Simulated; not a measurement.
# Sn4As3: properties of a relaxed candidate, part 2 of 4

The task, for Sn4As3: see whether it has a gap, which orbitals make up the states near it and how charge is shared, see how the gap depends on the functional and measure the bulk modulus from energies at several volumes.

DFT PBE, scalar-relativistic, plane waves, PAW.

## (3) The same geometry with r2SCAN

File input.yaml:

```yaml
crystal:
  lattice:
    - [2.0732570765, 1.1969955312, 12.2839177898]
    - [-2.0732570765, 1.1969955312, 12.2839177898]
    - [0.0, -2.3939910625, 12.2839177898]
  atoms:
    - { symbol: Sn, position: [0.8649493921, 0.8649493921, 0.8649493921] }
    - { symbol: Sn, position: [0.1350506079, 0.1350506079, 0.1350506079] }
    - { symbol: Sn, position: [0.7108163199, 0.7108163199, 0.7108163199] }
    - { symbol: Sn, position: [0.2891836801, 0.2891836801, 0.2891836801] }
    - { symbol: As, position: [0.0, 0.0, 0.0] }
    - { symbol: As, position: [0.5703831885, 0.5703831885, 0.5703831885] }
    - { symbol: As, position: [0.4296168115, 0.4296168115, 0.4296168115] }
basis:
  ecutwfc: 500
kpoints:
  mp_grid: { grid: [12, 12, 12] }
  band_path:
    path:
      - [[0.0, 0.0, 0.0], [0.5, 0.5, 0.5], [0.8270031, 0.1729969, 0.5]]
      - [[0.5, -0.1729969, 0.1729969], [0.5, 0.0, 0.0], [0.0, 0.0, 0.0], [0.33649845, -0.33649845, 0.0]]
      - [[0.66350155, 0.0, 0.33649845], [0.5, 0.0, 0.5], [0.0, 0.0, 0.0]]
    npoints: 14
hamiltonian:
  xc: r2scan
scf:
  occupations: { method: gaussian, width: 0.1 }
  n_extra_bands: 17
output:
  forces: true
  stress: true
  eigenvalues: true
  populations: true
  dos: { projected: true, de: 0.02, nscf_kmesh: { grid: [15, 15, 15] } }
  bader: true
  write_density: true
  write_potential: true
  elf: true
  volumetric_format: npy
```

On the command line:

```console
$ dft run input.yaml --threads 1 --pin off --max-ram 2560MiB --backend cpu --events-out ev --progress --plain --runs-dir out
```

What it wrote:

```text
Warning: RAYON_NUM_THREADS=1 ignored (pool sized by the plan → 1); use --threads N
basis.fft_grid_basis auto: the FFT boxes are laid along the combinations [[1, -1, 0], [0, 1, 0], [0, -1, 1]] of the cell's own vectors, 4.147, 12.515 and 4.147 Å long. The dense box has 32×96×32 points. Along the cell's own vectors, as sized, it would have 96×96×96, 9.00 times as many. Of the 12 symmetry operations that the crystal satisfies within crystal.symmetry.tolerance (time reversal apart; of a slab, those that keep its plane) the dense box along the cell's own vectors carries 12, and the one as laid loses 8 of those. basis.fft_grid_basis: typed keeps the cell's own vectors: state it where this run's energies or levels are differenced outside the engine with another run's, or held beside a run that keeps those vectors. Those combinations have planes normal to reciprocal vector 3, as the cell's own vectors have. Each planar average written beside output.write_density, output.write_potential has a row for each plane of the box: 32. The volumetric files lie along those combinations, not along the cell's own vectors: a cube or XSF file states them, and fields.json those of NumPy files.
scf.n_extra_bands = 17 over 51 filled bands (N_el = 101.0): the run solves 68 bands
Engine: dft, x86_64-unknown-linux-gnu
Pseudopotentials: kind: paw
Pseudopotential: Sn, paw, valence charge 14, recommended cutoff 500 eV (meta_gga), Sn.paw
Pseudopotential: As, paw, valence charge 15, recommended cutoff 500 eV (meta_gga), As.paw
Functional definition: r2SCAN
  parameter k0 = 0.174
  parameter k1 = 0.065
  parameter a1 = 4.9479
  exchange = r2scan_x(k0 = k0, k1 = k1, a1 = a1)
  correlation = r2scan_c
Crystal: 7 atoms, lattice volume = 182.908 Å³
Basis set: ecut = 500 eV, 4617 PW (Γ), FFT grids on a1−a2, a2, −a2+a3, exchange–correlation on 128×384×128 points (64 copies of the dense FFT grid, shifted against one another)
Bands: 68, of which v1, the nominal top of the filled ones, is band 51 counted from 1 (50 counted from 0)
Symmetry: 12 space group operations
Space group: R-3m (ITA 166), of the structure as read, at distance tolerance 5.7e-5 Å
k-points: 189 of 1728
Non-local potential: Sn, projectors of the file, l = 0: 2, l = 1: 2, l = 2: 2, l = 3: 2
Non-local potential: As, projectors of the file, l = 0: 2, l = 1: 2, l = 2: 3, l = 3: 1
PAW form: soft (Blöchl's): semilocal exchange-correlation on the pseudo side does not see the compensation charge
PAW frozen core: Sn, regenerated for the run's functional (the file was generated under x = pbe(κ = 0.804, μ = 0.2195149727645171), c = pbe(β = 0.06672455060314922))
PAW frozen core: As, regenerated for the run's functional (the file was generated under x = pbe(κ = 0.804, μ = 0.2195149727645171), c = pbe(β = 0.06672455060314922))
PAW one-centre angular grid: Sn, 590 points (default); XC on 249 of its mesh's 2787 points in the sphere
PAW one-centre angular grid: As, 590 points (default); XC on 160 Gauss nodes
Initial density: superposition of atomic densities (neutral atoms: chi_scale 0, normalization atom), corrected by the library's trained network
Initial wavefunctions: pseudopotential atomic-orbital guess
Functional: x = r2scan, c = r2scan; τ floored in thin density (d = 2e-4 eV/Å³)
SCF iter   1: F=—  HF=-38748.592462 eV  |F-HF|=—  |Δ(HF+E_count)|=         —  Δρ=4.94e-3  dr2=3.75e-2  dr2_τ=5.78e-3  ethr=1.77e-3  ⟨swp⟩=6.3  Hψ=52475  notcnv=0  defer=496
preconditioner: auto → Kerker (q_TF=auto, 2.471 Å⁻¹)  [metal: Δε(μ)=0.022 eV  Ē_g=19.786 eV  σ=0.100 eV  W_gap=0.12  n_scr=50 (ndim 8)  ℏωp=23.1 eV  f_vac=0.002  D(μ)=2.24/eV (n_scr^D=4)]
SCF iter   2: F=—  HF=-38748.630406 eV  |F-HF|=—  |Δ(HF+E_count)|=   3.79e-2  Δρ=2.66e-3  dr2=1.34e-2  dr2_τ=1.27e-4  ethr=3.72e-5  ⟨swp⟩=2.0  Hψ=25688  notcnv=0  defer=1867
SCF iter   3: F=—  HF=-38748.629567 eV  |F-HF|=—  |Δ(HF+E_count)|=   8.39e-4  Δρ=1.27e-3  dr2=3.73e-3  dr2_τ=2.85e-5  ethr=1.33e-5  ⟨swp⟩=1.2  Hψ=10899  notcnv=0  defer=1867
SCF iter   4: F=—  HF=-38748.629376 eV  |F-HF|=—  |Δ(HF+E_count)|=   1.90e-4  Δρ=2.57e-4  dr2=2.95e-4  dr2_τ=2.43e-6  ethr=3.69e-6  ⟨swp⟩=2.0  Hψ=13637  notcnv=0  defer=1867
SCF iter   5: F=—  HF=-38748.629418 eV  |F-HF|=—  |Δ(HF+E_count)|=   4.20e-5  Δρ=1.12e-4  dr2=6.99e-5  dr2_τ=4.16e-7  ethr=2.92e-7  ⟨swp⟩=2.6  Hψ=18108  notcnv=0  defer=1867
SCF iter   6: F=—  HF=-38748.629466 eV  |F-HF|=—  |Δ(HF+E_count)|=   4.74e-5  Δρ=3.57e-5  dr2=8.44e-6  dr2_τ=5.18e-8  ethr=6.92e-8  ⟨swp⟩=2.9  Hψ=18969  notcnv=0  defer=1867
SCF iter   7: F=—  HF=-38748.629465 eV  |F-HF|=—  |Δ(HF+E_count)|=   3.37e-7  Δρ=1.34e-5  dr2=1.29e-6  dr2_τ=1.19e-8  ethr=8.36e-9  ⟨swp⟩=2.1  Hψ=18715  notcnv=0  defer=1867
SCF iter   8: F=—  HF=-38748.629465 eV  |F-HF|=—  |Δ(HF+E_count)|=   7.33e-8  Δρ=5.07e-6  dr2=1.91e-7  dr2_τ=1.32e-9  ethr=1.28e-9  ⟨swp⟩=2.2  Hψ=13786  notcnv=0  defer=1867
SCF iter   9: F=-38748.629465 eV  HF=-38748.629465 eV  |F-HF|=2.28e-8  |Δ(HF+E_count)|=   9.60e-9  Δρ=2.28e-6  dr2=2.16e-8  dr2_τ=2.09e-10  ethr=9.90e-11  ⟨swp⟩=15.7  Hψ=93673  notcnv=0
SCF 1 converged in 9 iterations: F = -38748.629465 eV  dr2 = 2.16e-8
NSCF: frozen V_eff on 101 k-points
NSCF: frozen V_eff on 344 k-points
SCF converged after 9 iterations
Free energy (F): -38748.629465 eV
Harris-Foulkes:  -38748.629465 eV  (|F-HF|=2.28e-8)
Internal energy: -38748.618143 eV  (E = F + TS)
E sigma→0 (E₀):  -38748.623804 eV
Entropy (-TS):   -0.011322 eV (-1.617 meV/atom)
Fermi energy:    9.707295 eV
--- Per-component energies (eV) ---
  E_band       = -1161.670705
  E_kinetic    = 1049.417839
  E_local      = -8966.047696  (includes V_loc(G=0)·N_el)
  E_nonlocal   = -2142.430851
  E_hartree    = 5157.641640
  E_xc         = -1721.251793
  E_vxc        = -670.042424  (∫ρ·V_xc dr)
  E_paw        = -22175.287804  (= ΣΔE_a)
  E_vpaw       = -787.342106  (= ΣTr[D̂ρ^β])
  E_aug_tail   = -0.000019  (compensation charges beyond the density's cutoff)
  E_vtau       = 39.488756  (kinetic-family band-sum trace: ∫τ·v_τ [+ j·A + Jᵃ·Aᵃ] dr)
  E_ewald      = -9949.228515
  E_core_change = -1.430944  (= ΣΔE_core)
  E_smearing   = -0.011322  (= −TS)
  E_closure    = 0.000000  (closes the sum)
  Σ components = -38748.629465   (vs F -38748.629465, Δ=0.00e0)
--- Forces (eV/Å), atoms counted from 1 ---
  atom   1  Sn    -0.00000000    -0.00000000     0.11930291
  atom   2  Sn     0.00000000     0.00000000    -0.11930291
  atom   3  Sn     0.00000000     0.00000000    -0.07053662
  atom   4  Sn    -0.00000000    -0.00000000     0.07053662
  atom   5  As    -0.00000000     0.00000000    -0.00000000
  atom   6  As     0.00000000     0.00000000    -0.11579532
  atom   7  As    -0.00000000    -0.00000000     0.11579532
  max |Σ_I F_I| component: 6.14e-19 eV/Å
--- Stress (GPa, compression-positive) ---
       -1.721791       0.000000      -0.000000
        0.000000      -1.721791      -0.000000
       -0.000000      -0.000000      -1.512072
  P = ⅓ Tr σ = -1.6519 GPa (-16.519 kbar)
--- Band table (eV; the first three rows and the last of 189) ---
  k-point 0: bands = ["-26.4722", "-26.4722", "-26.4722", "-26.4722", "-26.4665", "-26.4665", "-26.4619", "-26.4619", "-26.4619", "-26.4619", "-26.4482", "-26.4482", "-26.4441", "-26.4340", "-26.4340", "-12.6611", "-12.6611", "-12.6518", "-12.6518", "-12.6477", "-12.6472", "-12.6467", "-12.6467", "-12.6338", "-12.6338", "-12.5470", "-12.5470", "-12.5010", "-12.5010", "-12.4850", "-12.4522", "-12.4522", "-12.4381", "-12.4226", "-12.4226", "-3.4411", "-2.8202", "-2.5346", "1.5595", "1.6568", "5.2394", "5.5035", "8.4533", "8.4533", "8.5840", "8.5840", "8.6912", "8.6912", "9.5137", "9.6093", "10.4423", "11.0853", "11.0853", "11.9606", "12.5817", "12.5817", "12.5873", "12.5873", "12.8489", "13.1589", "14.9811", "15.0735", "15.0735", "16.1790", "16.1799", "16.6472", "16.6472", "16.9069"]
  k-point 1: bands = ["-26.4722", "-26.4722", "-26.4722", "-26.4722", "-26.4664", "-26.4664", "-26.4619", "-26.4619", "-26.4619", "-26.4619", "-26.4482", "-26.4482", "-26.4441", "-26.4340", "-26.4340", "-12.6624", "-12.6602", "-12.6528", "-12.6513", "-12.6483", "-12.6471", "-12.6461", "-12.6448", "-12.6343", "-12.6335", "-12.5469", "-12.5463", "-12.5014", "-12.4990", "-12.4830", "-12.4534", "-12.4530", "-12.4402", "-12.4224", "-12.4220", "-3.3693", "-2.7561", "-2.4666", "1.5784", "1.7604", "5.0477", "5.3816", "7.8157", "8.0597", "8.1668", "8.1999", "8.4464", "8.6967", "9.9191", "10.0686", "10.2726", "11.2157", "11.3693", "11.3770", "12.0608", "12.0888", "13.0277", "13.2969", "13.5855", "14.0708", "14.3032", "14.8635", "14.8896", "15.7964", "16.3216", "16.5810", "16.9993", "17.3611"]
  k-point 2: bands = ["-26.4723", "-26.4723", "-26.4722", "-26.4722", "-26.4663", "-26.4663", "-26.4619", "-26.4619", "-26.4617", "-26.4617", "-26.4482", "-26.4482", "-26.4440", "-26.4340", "-26.4338", "-12.6662", "-12.6584", "-12.6555", "-12.6502", "-12.6497", "-12.6454", "-12.6436", "-12.6419", "-12.6352", "-12.6327", "-12.5466", "-12.5444", "-12.5027", "-12.4935", "-12.4772", "-12.4580", "-12.4546", "-12.4444", "-12.4223", "-12.4208", "-3.1568", "-2.5683", "-2.2699", "1.6997", "1.9725", "4.5107", "4.9215", "6.6318", "7.5124", "7.7266", "7.9726", "8.0175", "8.6121", "9.0127", "9.4909", "10.3266", "11.4217", "11.6343", "12.0411", "12.0756", "12.3268", "12.7544", "13.8063", "14.1688", "14.4829", "14.5636", "14.6043", "14.9439", "15.6211", "16.8101", "16.8590", "17.0324", "17.5048"]
  k-point 188: bands = ["-26.4722", "-26.4722", "-26.4722", "-26.4722", "-26.4665", "-26.4665", "-26.4619", "-26.4619", "-26.4619", "-26.4619", "-26.4482", "-26.4482", "-26.4441", "-26.4340", "-26.4340", "-12.6612", "-12.6612", "-12.6518", "-12.6518", "-12.6477", "-12.6472", "-12.6466", "-12.6466", "-12.6338", "-12.6338", "-12.5470", "-12.5470", "-12.5010", "-12.5010", "-12.4850", "-12.4522", "-12.4522", "-12.4381", "-12.4226", "-12.4226", "-3.3627", "-3.0691", "-2.3147", "0.8429", "3.1437", "3.5046", "6.8079", "8.4578", "8.4578", "8.5789", "8.5855", "8.5855", "8.6805", "8.6805", "10.1990", "10.3921", "11.3655", "11.3655", "11.6471", "11.6471", "11.9806", "12.5060", "13.8836", "13.8836", "13.9072", "14.2196", "14.2196", "14.4659", "16.3391", "16.3391", "16.3755", "16.7669", "16.9395"]
--- Löwdin populations: 7 sites ---
  site symbol       q [e]
     0     Sn     13.7588
     1     Sn     13.7588
     2     Sn     13.6209
     3     Sn     13.6209
     4     As     15.3698
     5     As     15.3317
     6     As     15.3317
  spilling = 0.002053 (of n_electrons = 101.000000)
--- Bader charges: 7 sites ---
  site symbol  charge [e]  shift [e]
     0     Sn      0.4783     0.0001
     1     Sn      0.4783     0.0001
     2     Sn      0.7241     0.0000
     3     Sn      0.7241     0.0000
     4     As     -0.8521     0.0000
     5     As     -0.7763     0.0001
     6     As     -0.7763     0.0001
  estimated error of the sums over rays = 4.8e-4 e
```

Wall time 12 min (1 thread of Intel Xeon Platinum 8259CL at 2.50GHz (Skylake/Cascade Lake), shared host); peak memory 2.2 GiB.

Per atom:

```csv
atom,Löwdin electrons,Bader charge (e),Bader volume (Å³)
Sn1,13.76,+0.48,26.4
Sn2,13.76,+0.48,26.4
Sn3,13.62,+0.72,23.9
Sn4,13.62,+0.72,23.9
As5,15.37,-0.85,27.4
As6,15.33,-0.78,27.5
As7,15.33,-0.78,27.5
```

The Löwdin counts miss 0.21 of the 101 electrons, which the atomic orbitals do not span, so they are no charges.

bands.tsv at the labelled points (eV, zero at the Fermi level; the bands nearest the Fermi level):

```tsv
point	band 47	band 48	band 49	band 50	band 51	band 52	band 53	band 54
Γ	-1.02	-1.02	-0.19	-0.10	0.73	1.38	1.38	2.25
T	-1.12	-1.03	-1.03	0.49	0.69	1.66	1.66	1.94
H2	-3.27	-2.38	-2.19	-1.08	-1.05	1.23	1.28	2.58
H0	-3.27	-2.38	-2.19	-1.08	-1.05	1.23	1.28	2.58
L	-2.74	-2.33	-2.27	-1.71	0.28	0.39	1.04	1.97
Γ	-1.02	-1.02	-0.19	-0.10	0.73	1.38	1.38	2.25
S0	-3.08	-2.59	-2.04	-1.31	-0.73	0.83	1.90	1.92
S2	-3.08	-2.59	-2.04	-1.31	-0.73	0.83	1.90	1.92
F	-2.36	-2.07	-1.87	-1.13	-0.86	0.20	1.84	2.04
Γ	-1.02	-1.02	-0.19	-0.10	0.73	1.38	1.38	2.25
```

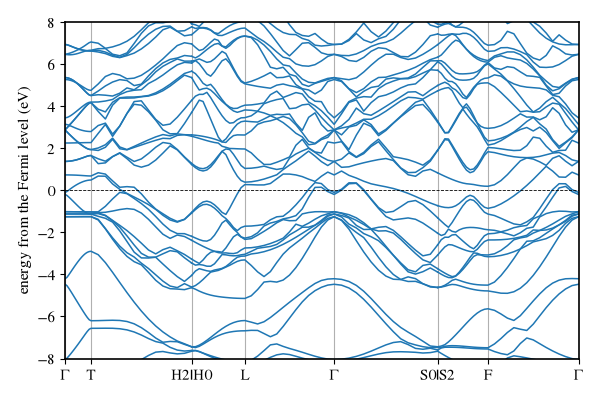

Bands along the path. Deeper bands lie below the window drawn.

Counts of states by energy window (eV from the Fermi level), total and by projection:

```csv
from,to,total,Sn 5s,Sn 5p,As 4p
-8,-7,3.61,2.15,0.27,0.95
-7,-6,2.28,1.29,0.16,0.57
-6,-5,0.88,0.41,0.08,0.23
-5,-4,2.27,0.26,0.95,0.96
-4,-3,3.49,0.20,1.44,1.76
-3,-2,4.59,0.23,1.71,2.54
-2,-1,4.21,0.34,1.36,2.37
-1,0,2.80,0.52,0.95,1.21
0,1,1.70,0.24,0.88,0.42
1,2,4.14,0.24,2.87,0.55
2,3,3.17,0.19,1.93,0.70
3,4,4.11,0.24,1.98,1.00
4,5,4.46,0.16,2.07,1.06
5,6,4.35,0.10,1.94,1.01
```

A further 77 or so states lie below the table's range.

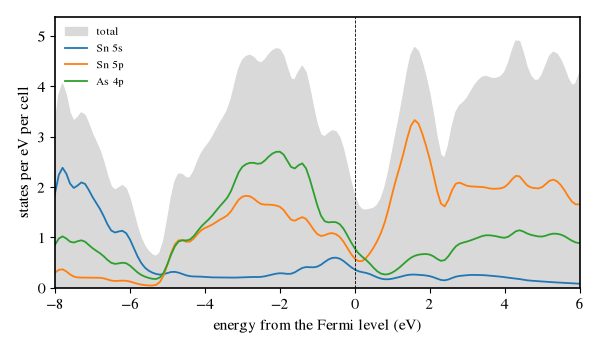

Total and projected density of states, smoothed over about 0.40 eV.

The maps below are laid out on this run's own conventional cell (a, b, c = 4.147, 4.147, 36.852 Å).

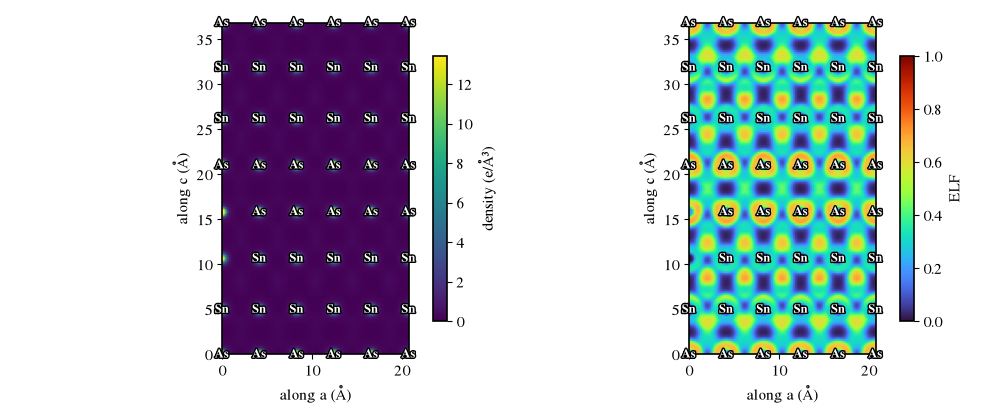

Density (left) and ELF (right) in a lattice plane of the grid's cell (edges 4.15 and 36.85 Å, at 0.000 of the third edge), which holds Sn and As. Only atoms in the plane are labelled; the density scale stops at 13.42 e/Å³. Both are smooth fields of the valence electrons: close to the nuclei they are not physical.

Maxima of ELF outside the ion cores: 0.72 on the As–Sn line, 1.2 Å from As; 0.70 beside As, off the lines to its neighbours, 1.0 Å from As; 0.69 in the shell around As, 1.1 Å from As.

## (4) Comparison of the levels of theory

```csv
level,gap (eV),pressure (GPa),CPU time,against the first
PBE,0.00,0.0,6.4 min,× 1
r2SCAN,0.00,-1.7,12 min,× 1.9
```

All at the geometry relaxed with the first.

(Continued in part 3 of 4.)
